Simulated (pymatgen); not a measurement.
# X-ray and neutron powder patterns of CsPbF₃

CsPbF₃, cubic, space group Pm3̄m (No. 221), a = 4.775 Å. The two patterns below are simulations from the same structure, for Cu Kα radiation (1.5418 Å) and neutrons of 1.594 Å (without magnetic scattering). The axis Q = 4π sin θ/λ doesn’t depend on the wavelength, so lines of the same planes stand at the same place.

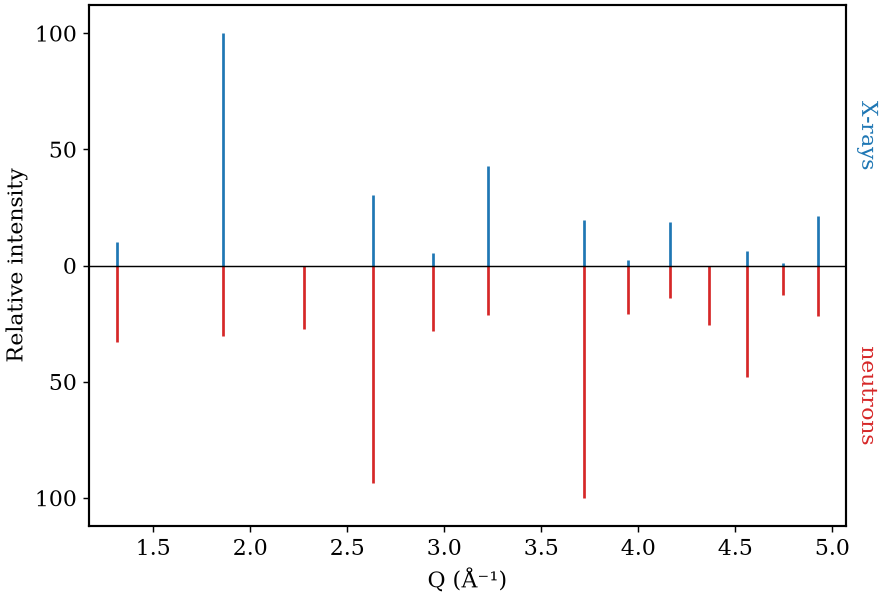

In the range that both cover, (110) (d = 3.376 Å) is the strongest line with X-rays and (220) (d = 1.688 Å) with neutrons. (220) goes from 20 % with X-rays to 100 % with neutrons. (110) goes from 100 % with X-rays to 30 % with neutrons. X-rays scatter from electrons, so Pb with 82 of them outweighs F with 9, and the atoms' scattering falls off towards high Q. Neutrons scatter from nuclei, without such a fall-off, and with scattering lengths that have nothing to do with the number of electrons: 9.4 fm for Pb, 5.4 fm for Cs and 5.7 fm for F. The X-ray pattern was computed with B factors of 0.3 to 0.8 Å², the neutron pattern with the atoms at rest. Both patterns are scaled to their strongest line in the range shown; lines under about 1 % are missing.

Run times and hardware (pymatgen, CsPbF3), all on 1 thread of Arm Neoverse V1, shared host:

| run | wall time |
| --- | --- |
| X-ray powder pattern | 1.4 s |
| neutron powder pattern | 1.4 s |
